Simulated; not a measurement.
# Which axis? Three views of CuSe₂

CuSe₂ in the orthorhombic space group Pnnm; a = 4.976 Å, b = 6.096 Å and c = 3.720 Å. Cell and atoms were relaxed with PBEsol.

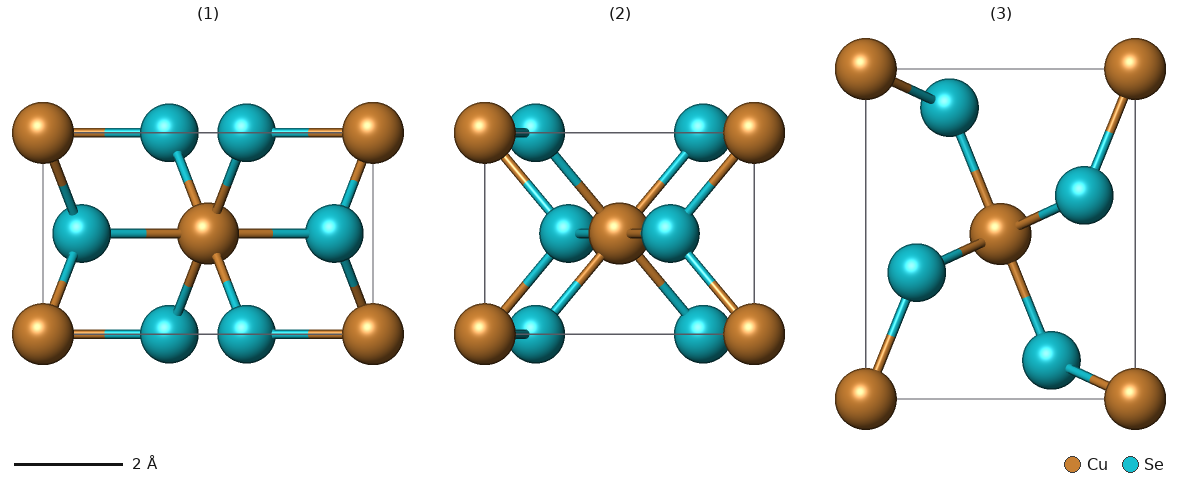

## Read from the plot

1. Panel (1) looks down which axis?
2. Panel (2) looks down which axis?
3. Panel (3) looks down which axis?

## Answers

1. Down a: its outline is spanned by b and c (6.10 by 3.72 Å), which the scale bar confirms.
2. Down b: its outline is spanned by a and c (4.98 by 3.72 Å), which the scale bar confirms.
3. Down c: its outline is spanned by a and b (4.98 by 6.10 Å), which the scale bar confirms.

Atoms that lie behind one another merge in such a view: the 15 balls drawn show at 11 places down a, 11 places down b and 9 places down c.

Whether CuSe₂ takes this structure at room conditions isn't tested here.

Run time: 68 s on 4 threads of Arm Neoverse V1, shared host (cell relaxation, PBEsol, CuSe2, 6 atoms, k-mesh 8×6×10, cutoff 420 eV).
